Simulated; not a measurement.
# The cluster K₂S+ (doublet): a spread of methods and bases

How do the results and run time of the cluster K₂S+ (doublet) respond when the settings are drawn wide?

Method: the settings change from run to run; program: unnamed code, Gaussian basis.

1 further run of the same task is left out (set aside as unsound or not needed). Runs told in other sessions of the task aren't counted.

## Step 1: The molecule

The geometry comes from an earlier relaxation with PBE-D4 in a triple-zeta def2 set; it is a stationary point.

3 atoms, charge 1, spin multiplicity 2.

Atoms are counted from 1 here; the program's logs count them from 0.

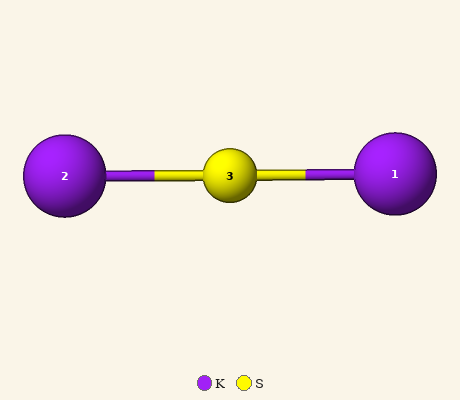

The geometry (potassium purple, sulfur yellow); atoms are numbered from 1 in the order of the file.

As a file:

```
K    -2.0397   -2.1401   -0.1602
K     2.0417    2.1378    0.1663
S    -0.0021    0.0023   -0.0061
```

## Step 2: wB97X/def2-SVP

Options: charge +2, multiplicity 1.

Contents of in.yaml:

```yaml
crystal:
  periodic: [false, false, false]
  atoms:
    - {symbol: K, position_ang: [-2.039652, -2.140141, -0.160164]}
    - {symbol: K, position_ang: [2.041728, 2.137810, 0.166268]}
    - {symbol: S, position_ang: [-0.002077, 0.002331, -0.006104]}
basis:
  gaussian: {orbitals: def2-SVP}
total_charge: 2
hamiltonian: {xc: {name: wB97X}}
scf: {omitted_lower_state_checks: [starts]}
output: {forces: true}
```

On the command line:

```bash
$ dft run in.yaml --threads 4 --pin off --events-out ev --progress --plain --max-ram 3916MiB
```

Output:

```text
Functional definition: wB97X
  name "wB97X"
  cite "Chai & Head-Gordon, J. Chem. Phys. 128, 084106 (2008) doi:10.1063/1.2834918"
  cite "Becke, J. Chem. Phys. 107, 8554 (1997) doi:10.1063/1.475007"
  parameter omega = 0.3/bohr
  parameter cx = 0.157706
  parameter cx1 = 0.726479
  parameter cx2 = 1.04760
  parameter cx3 = -5.70635
  parameter cx4 = 13.2794
  parameter css1 = -4.33879
  parameter css2 = 18.2308
  parameter css3 = -31.7430
  parameter css4 = 17.2901
  parameter cos1 = 2.37031
  parameter cos2 = -11.3995
  parameter cos3 = 6.58405
  parameter cos4 = -3.78132
  # The coefficients of nought are those of the uniform gas.
  exchange = spin_sum(e_x_unif_sr(omega)*poly(b97_u_x, 1 - cx, cx1, cx2, cx3, cx4)) + cx*exact_x_sr(omega)
      + exact_x_lr(omega)
  correlation = spin_sum(e_c_pw_same_spin*poly(b97_u_same, 1, css1, css2, css3, css4))
      + integral(e_c_pw_opposite_spin*poly(b97_u_opposite, 1, cos1, cos2, cos3, cos4))
these checks for a lower state are left out or cut short: starts
614 factors; integrals over basis functions are off by at most 3.3e-4 eV
230 factors; integrals over basis functions are off by at most 1.9e-4 eV
mean field evaluation 1: about -43458.5110 eV, gradient 3.2e1 eV
mean field evaluation 2: about -43461.4366 eV, gradient 1.1e1 eV
mean field evaluation 4: about -43461.6596 eV, gradient 4.0e-1 eV
mean field evaluation 8: about -43461.6683 eV, gradient 1.1e-2 eV
mean field evaluation 16: about -43461.6683 eV, gradient 2.8e-6 eV
mean field -43461.66832239 eV, -1597.1868514709 hartree, gradient 9.8e-9 eV, S^2 0.000000; 0 other end points of the search recorded, 0 dependent functions left out
the calculation of the forces begins
reference -43461.66825920 eV, -1597.1868491489 hartree; 26, 26 occupied and 40, 40 virtual orbitals, 614 factors
Total energy: -43461.66825920 eV, -1597.1868491489 hartree
Atom 0 at    -2.039652    -2.140141    -0.160164 Å, force    -0.756012    -0.794298    -0.057999 eV/Å
Atom 1 at     2.041728     2.137810     0.166268 Å, force     0.757164     0.791760     0.063024 eV/Å
Atom 2 at    -0.002077     0.002331    -0.006104 Å, force    -0.001152     0.002538    -0.005025 eV/Å
Dipole moment:     0.001474    -0.001624     0.004293 e Å
Checks for a lower state left out: starts
```

Wall time 20 s (4 threads of Arm Neoverse V2, shared host).

Largest force 1.098 eV/Å.

## Step 3: wB97X-V/def2-mTZVP

Options: relativity set to none, the search for lower states set to off.

Contents of in.yaml:

```yaml
crystal:
  periodic: [false, false, false]
  atoms:
    - {symbol: K, position_ang: [-2.039652, -2.140141, -0.160164]}
    - {symbol: K, position_ang: [2.041728, 2.137810, 0.166268]}
    - {symbol: S, position_ang: [-0.002077, 0.002331, -0.006104]}
basis:
  gaussian: {orbitals: def2-mTZVP}
total_charge: 1
magnetization: {spin_polarized: true, initial_magnetization: 1}
hamiltonian: {xc: {name: wB97X-V}, pseudopotentials: {relativity: none}}
scf: {lower_state_search: off}
output: {forces: true}
```

Same command.

Output:

```text
Functional definition: wB97X-V
  name "wB97X-V"
  cite "Mardirossian & Head-Gordon, Phys. Chem. Chem. Phys. 16, 9904 (2014) doi:10.1039/C3CP54374A"
  cite "Becke, J. Chem. Phys. 107, 8554 (1997) doi:10.1063/1.475007"
  cite "Vydrov & Van Voorhis, J. Chem. Phys. 133, 244103 (2010) doi:10.1063/1.3521275"
  parameter omega = 0.3/bohr
  parameter cx = 0.167
  parameter cx1 = 0.603
  parameter cx2 = 1.194
  parameter css0 = 0.556
  parameter css1 = -0.257
  parameter cos0 = 1.219
  parameter cos1 = -1.850
  parameter b = 6.0
  parameter c = 0.01
  exchange = spin_sum(e_x_unif_sr(omega)*poly(b97_u_x, 1 - cx, cx1, cx2)) + cx*exact_x_sr(omega) + exact_x_lr(omega)
  correlation = spin_sum(e_c_pw_same_spin*poly(b97_u_same, css0, css1))
      + integral(e_c_pw_opposite_spin*poly(b97_u_opposite, cos0, cos1)) + vv10(b, c)
these checks for a lower state are left out or cut short: stability, starts, cluster_reference, orbital_swaps, neighbouring_geometries, increment
638 factors; integrals over basis functions are off by at most 1.6e-4 eV
194 factors; integrals over basis functions are off by at most 2.2e-4 eV
mean field evaluation 1: about -43471.6965 eV, gradient 2.5e1 eV
mean field evaluation 2: about -43474.8066 eV, gradient 1.5e1 eV
mean field evaluation 4: about -43475.6717 eV, gradient 1.1e-1 eV
mean field evaluation 8: about -43475.6821 eV, gradient 6.5e-3 eV
mean field evaluation 16: about -43475.6821 eV, gradient 2.5e-6 eV
mean field -43475.68208739 eV, -1597.7018478357 hartree, gradient 2.5e-6 eV, S^2 0.752193; 0 other end points of the search recorded, 0 dependent functions left out
the calculation of the forces begins
reference -43475.68208436 eV, -1597.7018477245 hartree; 27, 26 occupied and 31, 32 virtual orbitals, 638 factors
Total energy: -43475.68208436 eV, -1597.7018477245 hartree
Atom 0 at    -2.039652    -2.140141    -0.160164 Å, force    -0.122141    -0.127832    -0.010021 eV/Å
Atom 1 at     2.041728     2.137810     0.166268 Å, force     0.121411     0.127452     0.009456 eV/Å
Atom 2 at    -0.002077     0.002331    -0.006104 Å, force     0.000730     0.000380     0.000566 eV/Å
Dipole moment:     0.003501    -0.003925     0.010285 e Å
Checks for a lower state left out: stability, starts, cluster_reference, orbital_swaps, neighbouring_geometries, increment
```

Run time: 3.6 s. Hardware: 4 threads of Arm Neoverse V2, shared host.

Largest force 0.177 eV/Å, ⟨S²⟩ 0.752.

## Step 4: PBE0/x2c-TZVPPall

Set apart from the defaults: D3(BJ) with three-body dispersion.

Contents of in.yaml:

```yaml
crystal:
  periodic: [false, false, false]
  atoms:
    - {symbol: K, position_ang: [-2.039652, -2.140141, -0.160164]}
    - {symbol: K, position_ang: [2.041728, 2.137810, 0.166268]}
    - {symbol: S, position_ang: [-0.002077, 0.002331, -0.006104]}
basis:
  gaussian: {orbitals: x2c-TZVPPall}
total_charge: 1
magnetization: {spin_polarized: true, initial_magnetization: 1}
hamiltonian: {xc: {name: PBE0}, dispersion: d3bjatm}
scf: {omitted_lower_state_checks: [starts]}
output: {forces: true}
```

The command is unchanged.

Output:

```text
Functional definition: PBE0
  name "PBE0"
  cite "Adamo & Barone, J. Chem. Phys. 110, 6158 (1999) doi:10.1063/1.478522"
  cite "Perdew, Burke & Ernzerhof, Phys. Rev. Lett. 77, 3865 (1996) doi:10.1103/PhysRevLett.77.3865"
  parent pbe
  parameter a = 0.25
  parameter kappa = 0.804
  parameter beta = 0.06672455060314922
  exchange = (1 - a)*pbe_x(kappa = kappa, mu = beta*pi^2/3) + a*exact_x
  correlation = pbe_c(beta = beta)
these checks for a lower state are left out or cut short: starts
892 factors; integrals over basis functions are off by at most 8.8e-4 eV
mean field evaluation 1: about -43618.4942 eV, gradient 3.1e1 eV
mean field evaluation 2: about -43613.7121 eV, gradient 4.0e1 eV
mean field evaluation 4: about -43624.3298 eV, gradient 4.2e-1 eV
mean field evaluation 8: about -43624.3488 eV, gradient 3.6e-2 eV
mean field evaluation 16: about -43624.3488 eV, gradient 3.7e-5 eV
mean field evaluation 32: about -43624.3488 eV, gradient 3.4e-4 eV
mean field evaluation 64: about -43624.3488 eV, gradient 3.5e-4 eV
mean field -43624.34881423 eV, -1603.1652492773 hartree, gradient 4.2e-10 eV, S^2 0.754733; 0 other end points of the search recorded, 0 dependent functions left out
the calculation of the forces begins
reference -43624.34886199 eV, -1603.1652510324 hartree; 27, 26 occupied and 81, 82 virtual orbitals, 892 factors
Total energy: -43624.40811022 eV, -1603.1674283648 hartree
Relativity: scalar
Atom 0 at    -2.039652    -2.140141    -0.160164 Å, force     0.023470     0.024985     0.001370 eV/Å
Atom 1 at     2.041728     2.137810     0.166268 Å, force    -0.024243    -0.025024    -0.002448 eV/Å
Atom 2 at    -0.002077     0.002331    -0.006104 Å, force     0.000774     0.000039     0.001079 eV/Å
Dipole moment:     0.002991    -0.003266     0.008671 e Å
Checks for a lower state left out: starts
```

Wall time 49 s (4 threads of Arm Neoverse V2, shared host).

Largest force 0.035 eV/Å, ⟨S²⟩ 0.755.

## Step 5: HSE06/pcseg-2

This run has coordinates scaled by 0.96, finite nuclei, a point charge of 0.50 e beside it.

Contents of in.yaml:

```yaml
crystal:
  periodic: [false, false, false]
  atoms:
    - {symbol: K, position_ang: [-1.958066, -2.054536, -0.153758]}
    - {symbol: K, position_ang: [1.960059, 2.052298, 0.159618]}
    - {symbol: S, position_ang: [-0.001994, 0.002238, -0.005860]}
basis:
  gaussian: {orbitals: pcseg-2, nuclear_model: gaussian, point_charges: [{charge: 0.50, position_ang: [6.016, 0.978, -0.590]}]}
total_charge: 1
magnetization: {spin_polarized: true, initial_magnetization: 1}
hamiltonian: {xc: {name: HSE06}}
scf: {omitted_lower_state_checks: [starts]}
output: {forces: true}
```

The command is unchanged.

Output:

```text
Functional definition: HSE06
  name "HSE06"
  cite "Heyd, Scuseria & Ernzerhof, J. Chem. Phys. 118, 8207 (2003) doi:10.1063/1.1564060"
  cite "Krukau, Vydrov, Izmaylov & Scuseria, J. Chem. Phys. 125, 224106 (2006) doi:10.1063/1.2404663"
  cite "Heyd & Scuseria, J. Chem. Phys. 120, 7274 (2004) doi:10.1063/1.1668634"
  cite "Ernzerhof & Perdew, J. Chem. Phys. 109, 3313 (1998) doi:10.1063/1.476928"
  cite "Perdew, Burke & Ernzerhof, Phys. Rev. Lett. 77, 3865 (1996) doi:10.1103/PhysRevLett.77.3865"
  parent pbe
  parameter a = 0.25
  parameter omega = 0.11/bohr
  # The whole range is PBE's own exchange, as in plane waves. The composition of these papers is wPBEh.
  exchange = pbe_x - a*pbe_x_sr(omega) + a*exact_x_sr(omega)
  correlation = pbe_c
these checks for a lower state are left out or cut short: starts
822 factors; integrals over basis functions are off by at most 6.7e-4 eV
70 factors; integrals over basis functions are off by at most 3.0e-5 eV
mean field evaluation 1: about -43461.4913 eV, gradient 3.1e1 eV
mean field evaluation 2: about -43425.0968 eV, gradient 5.9e1 eV
mean field evaluation 4: about -43467.6913 eV, gradient 2.5e0 eV
mean field evaluation 8: about -43467.7591 eV, gradient 1.2e-1 eV
mean field evaluation 16: about -43467.7592 eV, gradient 2.8e-4 eV
mean field evaluation 32: about -43467.7592 eV, gradient 1.1e-5 eV
mean field -43467.75921364 eV, -1597.4106875959 hartree, gradient 7.6e-9 eV, S^2 0.754082; 0 other end points of the search recorded, 0 dependent functions left out
the calculation of the forces begins
reference -43467.75927162 eV, -1597.4106897268 hartree; 27, 26 occupied and 73, 74 virtual orbitals, 822 factors
Total energy: -43467.75927162 eV, -1597.4106897268 hartree
Atom 0 at    -1.958066    -2.054536    -0.153758 Å, force    -0.308807    -0.281528    -0.016433 eV/Å
Atom 1 at     1.960059     2.052298     0.159618 Å, force    -0.128469     0.291992     0.075283 eV/Å
Atom 2 at    -0.001994     0.002238    -0.005860 Å, force     0.178482     0.072503    -0.007901 eV/Å
Dipole moment:    -0.106137    -0.038578     0.015781 e Å
Checks for a lower state left out: starts
```

It took 11 s on 4 threads of Arm Neoverse V2, shared host.

Largest force 0.418 eV/Å, ⟨S²⟩ 0.754.

## Step 6: The runs in one table

| level | charge | multiplicity | geometry | functions | energy (eV) | time |
| --- | --- | --- | --- | --- | --- | --- |
| wB97X/def2-SVP | 2 | 1 | relaxed | 66 | -43461.668 | 20 s |
| wB97X-V/def2-mTZVP | 1 | 2 | relaxed | 58 | -43475.682 | 3.6 s |
| PBE0/x2c-TZVPPall | 1 | 2 | relaxed | 108 | -43624.408 | 49 s |
| HSE06/pcseg-2 | 1 | 2 | scaled, point charge | 100 | -43467.759 | 11 s |

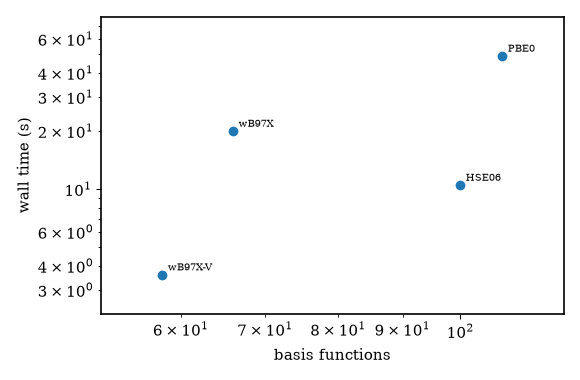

Wall time against the number of basis functions (shared host).

## Step 7: Summary of results

```
                                         quantity                      value
                                             runs                          4
                                         quickest  wB97X-V/def2-mTZVP, 3.6 s
                                          slowest    PBE0/x2c-TZVPPall, 49 s
spread of total energies, same state and geometry                   148.7 eV
```

PBE0/x2c-TZVPPall took 14 times as long as wB97X-V/def2-mTZVP. The jobs differ in tasks and options as well as level. The totals spread over 149 eV; they can't be compared across methods or bases. Some of these runs are scalar-relativistic and others not, which shifts the totals of all-electron atoms past neon by several eV an atom and more; core potentials, where a basis has them, take the core out of the total altogether. At the PBE-D4/def2-TZVP geometry and in the same state, the sound runs without point charges leave forces up to 0.18 eV/Å (wB97X-V/def2-mTZVP).
